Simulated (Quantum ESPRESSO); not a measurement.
The O K edge of atom 5 in CaTiO3 (perovskite at 1598 K, I4/mcm), with 2 Ti at 1.95 Å (bent, 170°, site symmetry m2m), was computed in 2 ways: full core hole (charged cell) and no core hole. Program and functional: Quantum ESPRESSO XSpectra, PBEsol, Lorentzian half width 0.3 eV up to 4 eV, rising linearly to 2.5 eV at 25 eV; cells of 10 atoms.

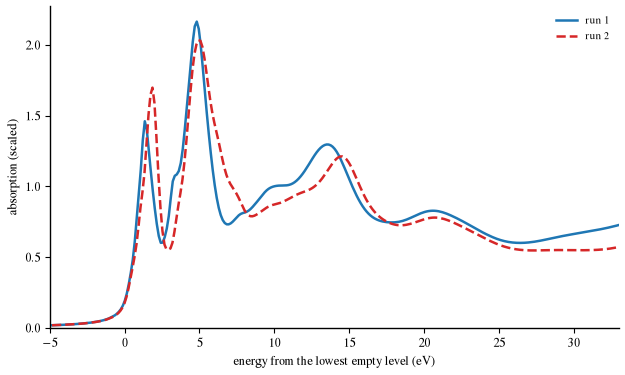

Each run is counted from its own lowest empty level or Fermi level and scaled to a mean of 1 over its first 20 eV. (XSpectra's own axis starts at xe0, in the gap; it has been shifted.)

**Question.** Which run is which?

Run 1: full core hole (charged cell) (area from −2 to 6 eV 7.1, main maxima 1.3 eV (1.46), 4.8 eV (2.16), 13.5 eV (1.30) and 20.6 eV (0.83)). Run 2: no core hole (area from −2 to 6 eV 7.0, main maxima 1.9 eV (1.70), 4.9 eV (2.03), 14.5 eV (1.21) and 20.7 eV (0.78)). With each curve scaled to its own mean, the area from −2 to 6 eV with the hole is 7.1 against 7.0, and the centre of weight from −1 to 20 eV moves by +0.1 eV (first and strongest maxima below 20 eV: 1.9 eV (1.70), 4.9 eV (2.03) and 14.5 eV (1.21) without the hole, 1.3 eV (1.46), 4.8 eV (2.16) and 13.5 eV (1.30) with it); the shape changes all the same, by 19 % r.m.s.

Measured cost of this study's runs, whether or not they are used above (PBEsol, CaTiO3, 10 atoms, cutoff 52 Ry), on shared hosts:

| program | run | k-mesh | core hole | hardware | wall time |
| --- | --- | --- | --- | --- | --- |
| Quantum ESPRESSO's pw.x | SCF | 7×7×7 | – | 4 MPI ranks of AMD EPYC 9R45 (Zen 5) | 2.8 min |
| Quantum ESPRESSO's xspectra.x | a stored spectrum broadened anew | 6×6×6 | – | 1 thread of AMD EPYC 9R45 (Zen 5) | 4.5 s |
| Quantum ESPRESSO's pw.x | SCF | 5×5×5 | FCH | 4 MPI ranks of AMD EPYC 9R45 (Zen 5) | 48 s |
| Quantum ESPRESSO's xspectra.x | a stored spectrum broadened anew | 6×6×6 | FCH | 1 thread of AMD EPYC 9R45 (Zen 5) | 4.4 s |

Each time is that of one step. Some steps read the files of earlier runs, which need not all be listed here.

[Hosts, paths, dates, database ids (printed as entryN), source tags and the programs' standing remarks are cut or masked in the printed files.]

[Lists of maxima count a maximum above −3 eV only where it reaches 4 % of the highest in the window and stands out from its surroundings by 2 % of it (1.5 % where it reaches 55 %); shoulders and weaker maxima are passed over, and of the rest the first, up to two pre-edge ones and the few strongest are named.]

[This study's Quantum ESPRESSO runs used version 7.5.]
